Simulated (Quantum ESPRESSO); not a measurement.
# Monolayer SrPb2N2: surface electronic structure, part 9 of 10

Wanted: the bands by layer, the work function or ionisation potential, and valence spectra of monolayer SrPb2N2.

Quantum ESPRESSO 7.5; DFT, PBEsol, plane waves, ultrasoft GBRV pseudopotentials, scalar-relativistic (the session's first sound run).

So far. Step 2 (The crystal that the slab is cut from): At this level the gap is 0.32 eV on the k-mesh of the self-consistent run, which can miss the band edges. Step 10 (With spin–orbit coupling): The path shows an indirect gap of 1.55 eV (valence top between K and Γ, conduction bottom at Γ). The least direct gap is 1.58 eV.

## Step 12: Constant-energy maps

The bands are solved at chosen points on the fixed potential, and their plane-wave coefficients give each state's share by layer.

File bands.in:

```
&control
  calculation = 'bands'
  prefix = 'pes'
  outdir = './tmp'
  pseudo_dir = './pp'
  verbosity = 'high'
/
&system
  ibrav = 0
  nat = 5
  ntyp = 3
  ecutwfc = 40.0
  ecutrho = 200.0
  occupations = 'smearing'
  nbnd = 32
  smearing = 'fd'
  degauss = 0.00147
/
&electrons
  conv_thr = 3e-08
  mixing_beta = 0.3
  electron_maxstep = 120
  mixing_mode = 'local-TF'
  diago_full_acc = .true.
/
ATOMIC_SPECIES
Pb 207.2000 pb_pbesol_v1.uspp.F.UPF
N 14.0070 n_pbesol_v1.2.uspp.F.UPF
Sr 87.6200 sr_pbesol_v1.uspp.F.UPF
CELL_PARAMETERS angstrom
 3.504228780 0.000000000 0.000000000
 -1.752114390 3.034751150 0.000000000
 0.000000000 0.000000000 20.807360460
ATOMIC_POSITIONS crystal
Pb 0.333333330 0.666666670 0.638475230
N 0.666666670 0.333333330 0.577171420
Sr 0.000000000 0.000000000 0.500000000
N 0.333333330 0.666666670 0.422828580
Pb 0.666666670 0.333333330 0.361524770
K_POINTS crystal
122
 0.29950950 -0.25639730 0.00000000 1
 0.36955860 -0.29142180 0.00000000 1
 0.43960760 -0.32644630 0.00000000 1
 -0.49034330 -0.36147090 0.00000000 1
 -0.42029430 -0.39649540 0.00000000 1
 -0.35024520 -0.43151990 0.00000000 1
 ! [... 114 more points ...]
 -0.07004900 0.03502450 0.00000000 1
 0.00000000 0.00000000 0.00000000 1
```

Run with:

```
OMP_NUM_THREADS=1 mpirun -n 4 pw.x -nk 4 -in bands.in > bands.out
```

The program printed:

```text
[banner, memory and clock lines left out]
Program PWSCF v.7.5 starts

          URL

     Atomic positions and unit cell read from directory:
     ./tmp/pes.save/

     Message from routine setup:
     using ibrav=0 with symmetry is DISCOURAGED, use correct ibrav instead

     G-vector sticks info

     bravais-lattice index     =            0
     lattice parameter (alat)  =       6.6220  a.u.
     unit-cell volume          =    1493.2383 (a.u.)^3
     number of atoms/cell      =            5
     number of atomic types    =            3
     number of electrons       =        48.00
     number of Kohn-Sham states=           32
     kinetic-energy cutoff     =      40.0000  Ry
     charge density cutoff     =     200.0000  Ry
     Exchange-correlation= SLA  PW   PSX  PSC
                           (   1   4  10   8   0   0   0)

     celldm(1)=   6.622033  celldm(2)=   0.000000  celldm(3)=   0.000000
     celldm(4)=   0.000000  celldm(5)=   0.000000  celldm(6)=   0.000000

     crystal axes: (cart. coord. in units of alat)
               a(1) = (   1.000000   0.000000   0.000000 )
               a(2) = (  -0.500000   0.866025   0.000000 )
               a(3) = (   0.000000   0.000000   5.937786 )

     reciprocal axes: (cart. coord. in units 2 pi/alat)
               b(1) = (  1.000000  0.577350 -0.000000 )
               b(2) = (  0.000000  1.154701  0.000000 )
               b(3) = (  0.000000 -0.000000  0.168413 )

     PseudoPot. # 1 for Pb read from file:
     ./pp/pb_pbesol_v1.uspp.F.UPF
     Pseudo is Ultrasoft + core correction, Zval = 14.0
     Generated by new atomic code, or converted to UPF format
     Using radial grid of  899 points,  6 beta functions with:
                l(1) =   0
                l(2) =   0
                l(3) =   1
                l(4) =   1
                l(5) =   2
                l(6) =   2
     Q(r) pseudized with  6 coefficients,  rinner =    1.000   1.000   1.000
                                                       1.000   1.000

     PseudoPot. # 2 for N  read from file:
     ./pp/n_pbesol_v1.2.uspp.F.UPF
     Pseudo is Ultrasoft + core correction, Zval =  5.0
     Generated by new atomic code, or converted to UPF format
     Using radial grid of  729 points,  4 beta functions with:
                l(1) =   0
                l(2) =   0
                l(3) =   1
                l(4) =   1
     Q(r) pseudized with  8 coefficients,  rinner =    0.900   0.900   0.900

     PseudoPot. # 3 for Sr read from file:
     ./pp/sr_pbesol_v1.uspp.F.UPF
     Pseudo is Ultrasoft + core correction, Zval = 10.0
     Generated by new atomic code, or converted to UPF format
     Using radial grid of  883 points,  6 beta functions with:
                l(1) =   0
                l(2) =   0
                l(3) =   1
                l(4) =   1
                l(5) =   2
                l(6) =   2
     Q(r) pseudized with  6 coefficients,  rinner =    1.400   1.400   1.400
                                                       1.400   1.400

     atomic species   valence    mass     pseudopotential
     Pb               14.00   207.20000     Pb( 1.00)
     N                 5.00    14.00700     N ( 1.00)
     Sr               10.00    87.62000     Sr( 1.00)

     12 Sym. Ops., with inversion, found

                                    s                        frac. trans.

      isym =  1     identity

 cryst.   s( 1) = (     1          0          0      )
                  (     0          1          0      )
                  (     0          0          1      )

 cart.    s( 1) = (  1.0000000 -0.0000000  0.0000000 )
                  (  0.0000000  1.0000000  0.0000000 )
                  (  0.0000000  0.0000000  1.0000000 )

      isym =  2     180 deg rotation - cart. axis [1,0,0]

 cryst.   s( 2) = (     1          0          0      )
                  (    -1         -1          0      )
                  (     0          0         -1      )

 cart.    s( 2) = (  1.0000000 -0.0000000  0.0000000 )
                  (  0.0000000 -1.0000000  0.0000000 )
                  (  0.0000000  0.0000000 -1.0000000 )

      isym =  3     120 deg rotation - cryst. axis [0,0,1]

 cryst.   s( 3) = (     0          1          0      )
                  (    -1         -1          0      )
                  (     0          0          1      )

 cart.    s( 3) = ( -0.5000000 -0.8660254  0.0000000 )
                  (  0.8660254 -0.5000000  0.0000000 )
                  (  0.0000000  0.0000000  1.0000000 )

      isym =  4     120 deg rotation - cryst. axis [0,0,-1]

 cryst.   s( 4) = (    -1         -1          0      )
                  (     1          0          0      )
                  (     0          0          1      )

 cart.    s( 4) = ( -0.5000000  0.8660254  0.0000000 )
                  ( -0.8660254 -0.5000000  0.0000000 )
                  (  0.0000000  0.0000000  1.0000000 )

      isym =  5     180 deg rotation - cryst. axis [0,1,0]

 cryst.   s( 5) = (    -1         -1          0      )
[...]
cart.    s( 5) = ( -0.5000000 -0.8660254  0.0000000 )
[...]
isym =  6     180 deg rotation - cryst. axis [1,1,0]

 cryst.   s( 6) = (     0          1          0      )
[...]
cart.    s( 6) = ( -0.5000000  0.8660254  0.0000000 )
[...]
isym =  7     inversion

 cryst.   s( 7) = (    -1          0          0      )
[...]
cart.    s( 7) = ( -1.0000000  0.0000000  0.0000000 )
[...]
isym =  8     inv. 180 deg rotation - cart. axis [1,0,0]

 cryst.   s( 8) = (    -1          0          0      )
[...]
cart.    s( 8) = ( -1.0000000  0.0000000  0.0000000 )
[...]
isym =  9     inv. 120 deg rotation - cryst. axis [0,0,1]

 cryst.   s( 9) = (     0         -1          0      )
[...]
cart.    s( 9) = (  0.5000000  0.8660254  0.0000000 )
[...]
isym = 10     inv. 120 deg rotation - cryst. axis [0,0,-1]

 cryst.   s(10) = (     1          1          0      )
[...]
cart.    s(10) = (  0.5000000 -0.8660254  0.0000000 )
[...]
isym = 11     inv. 180 deg rotation - cryst. axis [0,1,0]

 cryst.   s(11) = (     1          1          0      )
                  (     0         -1          0      )
                  (     0          0          1      )

 cart.    s(11) = (  0.5000000  0.8660254  0.0000000 )
                  (  0.8660254 -0.5000000  0.0000000 )
                  (  0.0000000  0.0000000  1.0000000 )

      isym = 12     inv. 180 deg rotation - cryst. axis [1,1,0]

 cryst.   s(12) = (     0         -1          0      )
[...]
Starting wfcs are   39 randomized atomic wfcs

     Band Structure Calculation
     Davidson diagonalization with overlap

     Computing kpt #:     1  of    31 on this pool

     Computing kpt #:     2  of    31 on this pool

     Computing kpt #:     3  of    31 on this pool

     Computing kpt #:     4  of    31 on this pool

     Computing kpt #:     5  of    31 on this pool

     Computing kpt #:     6  of    31 on this pool

     Computing kpt #:     7  of    31 on this pool

     Computing kpt #:     8  of    31 on this pool

     Computing kpt #:     9  of    31 on this pool

     Computing kpt #:    10  of    31 on this pool

     Computing kpt #:    11  of    31 on this pool

     Computing kpt #:    12  of    31 on this pool

     Computing kpt #:    13  of    31 on this pool

     Computing kpt #:    14  of    31 on this pool

     Computing kpt #:    15  of    31 on this pool

     Computing kpt #:    16  of    31 on this pool

[...]
Computing kpt #:    24  of    31 on this pool

     Computing kpt #:    25  of    31 on this pool

     Computing kpt #:    26  of    31 on this pool

     Computing kpt #:    27  of    31 on this pool

     Computing kpt #:    28  of    31 on this pool

     Computing kpt #:    29  of    31 on this pool

     Computing kpt #:    30  of    31 on this pool

     Computing kpt #:    31  of    31 on this pool

     ethr =  6.25E-11,  avg # of iterations =101.0

     End of band structure calculation

          k = 0.2995-0.1231 0.0000 (  6377 PWs)   bands (ev):

   -31.1775 -14.3913 -14.2713 -14.0743 -13.9810 -13.9453 -13.8943 -13.8824
   -13.8691 -13.8425 -13.8344 -13.6793 -13.5456 -13.0779 -10.6537 -10.3665
    -5.0712  -4.9082  -0.8731  -0.1918   0.4857   0.8237   1.0682   1.5688
     4.7186   5.0853   5.6729   6.0477   6.5063   7.4363   7.6897   8.1639

          k = 0.3696-0.1231 0.0000 (  6364 PWs)   bands (ev):

   -31.1543 -14.4704 -14.3153 -14.0827 -14.0035 -13.9675 -13.8905 -13.8743
   -13.8551 -13.8241 -13.8043 -13.7177 -13.4422 -13.1438 -10.3831 -10.1384
    -5.0756  -4.9769  -1.0042  -0.5199   0.3360   0.5228   1.0247   1.5551
     4.5045   4.7020   5.6311   6.3633   6.5784   7.7264   8.0157   8.2288

          k = 0.4396-0.1231 0.0000 (  6367 PWs)   bands (ev):

   -31.1344 -14.5459 -14.3370 -14.0860 -14.0191 -13.9886 -13.9016 -13.8744
   -13.8402 -13.8090 -13.7813 -13.7188 -13.3530 -13.2246 -10.2042  -9.8383
    -5.1084  -5.0762  -1.0569  -0.7031   0.0765   0.2534   1.0323   1.4384
     4.2895   4.4683   5.6410   6.6059   7.0258   7.4820   7.7977   8.4532

          k =-0.4903-0.7005 0.0000 (  6380 PWs)   bands (ev):

   -31.1201 -14.5849 -14.3474 -14.0792 -14.0237 -13.9942 -13.9159 -13.8805
   -13.8236 -13.7999 -13.7789 -13.7199 -13.3226 -13.2832 -10.0560  -9.6008
    -5.2049  -5.0952  -1.1517  -0.7511  -0.1613   0.1241   0.9889   1.3157
     4.1666   4.4073   5.7141   6.7787   7.0341   7.3990   7.5767   8.6059

          k =-0.4203-0.7005 0.0000 (  6368 PWs)   bands (ev):

[...]
k =-0.3502-0.7005 0.0000 (  6362 PWs)   bands (ev):

[...]
k =-0.2802-0.7005 0.0000 (  6371 PWs)   bands (ev):

[...]
k =-0.2101 0.4542 0.0000 (  6383 PWs)   bands (ev):

[...]
k =-0.1401 0.4542 0.0000 (  6377 PWs)   bands (ev):

[...]
k =-0.0700 0.4542 0.0000 (  6365 PWs)   bands (ev):

[...]
k = 0.0000 0.4542 0.0000 (  6386 PWs)   bands (ev):

[...]
k = 0.2995-0.0531 0.0000 (  6365 PWs)   bands (ev):

[...]
k = 0.3696-0.0531 0.0000 (  6373 PWs)   bands (ev):

[...]
k = 0.4396-0.0531 0.0000 (  6383 PWs)   bands (ev):

[...]
k =-0.4903-0.6304 0.0000 (  6385 PWs)   bands (ev):

[...]
k =-0.4203-0.6304 0.0000 (  6354 PWs)   bands (ev):

[...]
k =-0.3502-0.6304 0.0000 (  6376 PWs)   bands (ev):

[...]
k =-0.2802-0.6304 0.0000 (  6379 PWs)   bands (ev):

[...]
k =-0.2101-0.6304 0.0000 (  6358 PWs)   bands (ev):

[...]
k =-0.1401-0.6304 0.0000 (  6375 PWs)   bands (ev):

[...]
k =-0.0700 0.5243 0.0000 (  6374 PWs)   bands (ev):

[...]
k = 0.0000 0.5243 0.0000 (  6372 PWs)   bands (ev):

[...]
k = 0.2995 0.0170 0.0000 (  6359 PWs)   bands (ev):

[...]
k = 0.3696 0.0170 0.0000 (  6387 PWs)   bands (ev):

[...]
k = 0.4396 0.0170 0.0000 (  6395 PWs)   bands (ev):

[...]
k =-0.4903-0.5604 0.0000 (  6387 PWs)   bands (ev):

[...]
k =-0.4203-0.5604 0.0000 (  6381 PWs)   bands (ev):

[...]
k =-0.3502-0.5604 0.0000 (  6366 PWs)   bands (ev):

[...]
k =-0.2802-0.5604 0.0000 (  6378 PWs)   bands (ev):

[...]
k =-0.2101-0.5604 0.0000 (  6361 PWs)   bands (ev):

[...]
k =-0.1401-0.5604 0.0000 (  6380 PWs)   bands (ev):

[...]
k = 0.0000-0.5604 0.0000 (  6356 PWs)   bands (ev):

[...]
k = 0.2995 0.0870 0.0000 (  6371 PWs)   bands (ev):

[...]
k = 0.3696 0.0870 0.0000 (  6373 PWs)   bands (ev):

[...]
k = 0.4396 0.0870 0.0000 (  6369 PWs)   bands (ev):

[...]
k = 0.0000-0.4903 0.0000 (  6374 PWs)   bands (ev):

[...]
k = 0.2995 0.1571 0.0000 (  6368 PWs)   bands (ev):

[...]
k = 0.3696 0.1571 0.0000 (  6364 PWs)   bands (ev):

[...]
k = 0.4396 0.1571 0.0000 (  6362 PWs)   bands (ev):

[...]
k = 0.0000-0.4203 0.0000 (  6364 PWs)   bands (ev):

[...]
k = 0.2995 0.2271 0.0000 (  6369 PWs)   bands (ev):

[...]
k = 0.3696 0.2271 0.0000 (  6369 PWs)   bands (ev):

[...]
k = 0.4396 0.2271 0.0000 (  6372 PWs)   bands (ev):

[...]
k =-0.4203-0.3502 0.0000 (  6374 PWs)   bands (ev):

[...]
k =-0.3502-0.3502 0.0000 (  6382 PWs)   bands (ev):

[...]
k =-0.2802-0.3502 0.0000 (  6379 PWs)   bands (ev):

[...]
k =-0.2101-0.3502 0.0000 (  6381 PWs)   bands (ev):

[...]
k =-0.1401-0.3502 0.0000 (  6371 PWs)   bands (ev):

[...]
k =-0.0700-0.3502 0.0000 (  6379 PWs)   bands (ev):

[...]
k = 0.0000-0.3502 0.0000 (  6370 PWs)   bands (ev):

[...]
k =-0.4396 0.2271 0.0000 (  6372 PWs)   bands (ev):

[...]
k = 0.2995 0.2972 0.0000 (  6373 PWs)   bands (ev):

[...]
k = 0.3696 0.2972 0.0000 (  6363 PWs)   bands (ev):

[...]
k = 0.4396 0.2972 0.0000 (  6378 PWs)   bands (ev):

[...]
-5.3303  -5.0863  -1.2133  -0.7671   0.1294   0.5244   0.7062   1.4565
     3.8273   4.0222   5.2340   6.9239   7.2591   8.2271   8.4494   9.0099

          k =-0.4903-0.2802 0.0000 (  6351 PWs)   bands (ev):

   -31.1217 -14.6786 -14.3534 -14.1410 -14.0406 -14.0312 -13.8953 -13.8731
   -13.7913 -13.7437 -13.7435 -13.7296 -13.2880 -13.1606 -10.2047  -9.5177
    -5.3752  -5.0844  -1.2652  -0.7068   0.1196   0.5275   0.6597   1.4716
     3.7206   4.0109   5.1689   7.0106   7.2771   8.3009   8.6128   9.1332

          k =-0.4203-0.2802 0.0000 (  6371 PWs)   bands (ev):

   -31.1267 -14.6444 -14.3471 -14.1297 -14.0354 -14.0201 -13.8943 -13.8726
   -13.8008 -13.7576 -13.7556 -13.7311 -13.3122 -13.1613 -10.2267  -9.6292
[... further rows ...]
```

Elapsed: 5.3 min, on 4 MPI ranks of Arm Neoverse V1, shared host; 21 min of CPU time.

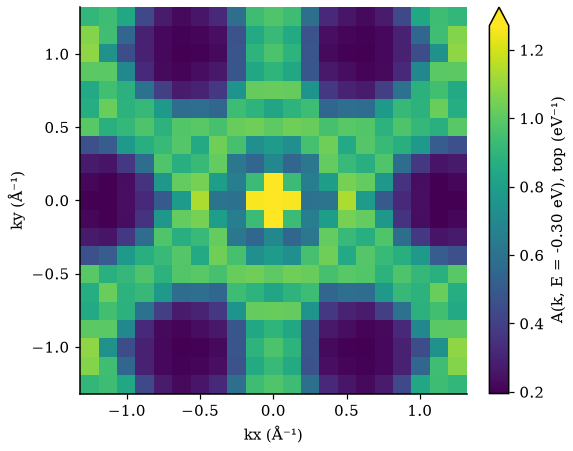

A(k, E = -0.30 eV), top over kx and ky. Zero: valence-band maximum; centre [0, 0, 0]; axes [1, 0, 0], [0, 1, 0].

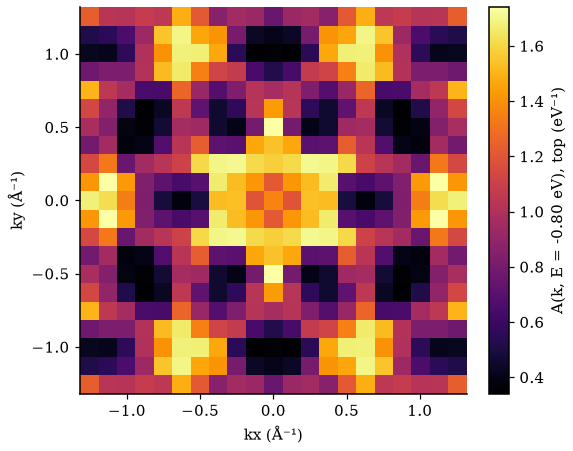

A(k, E = -0.80 eV), top over kx and ky. Zero: valence-band maximum; centre [0, 0, 0]; axes [1, 0, 0], [0, 1, 0].

In the map at -0.30 eV the intensity peaks 0.00 Å⁻¹ from the map's centre (the map runs past the first zone), and 54 % of the points pass 30 % of that peak; the grid step of 0.13 Å⁻¹ is coarse against sharp contours.

(Continued in part 10 of 10.)

[Logs are printed without paths, hosts, clocks, repeated set-up lines and the standing remarks that a program may print on its own settings, such as how far it seeks lower states.]

[Hosts, paths, dates, database ids (printed as entryN), source tags and the programs' standing remarks are cut or masked in the printed files.]

[Maps of the electrostatic potential energy from the unnamed code leave out the sawtooth potential of an applied field or a dipole correction, so their vacuum need not be flat; work functions include it.]
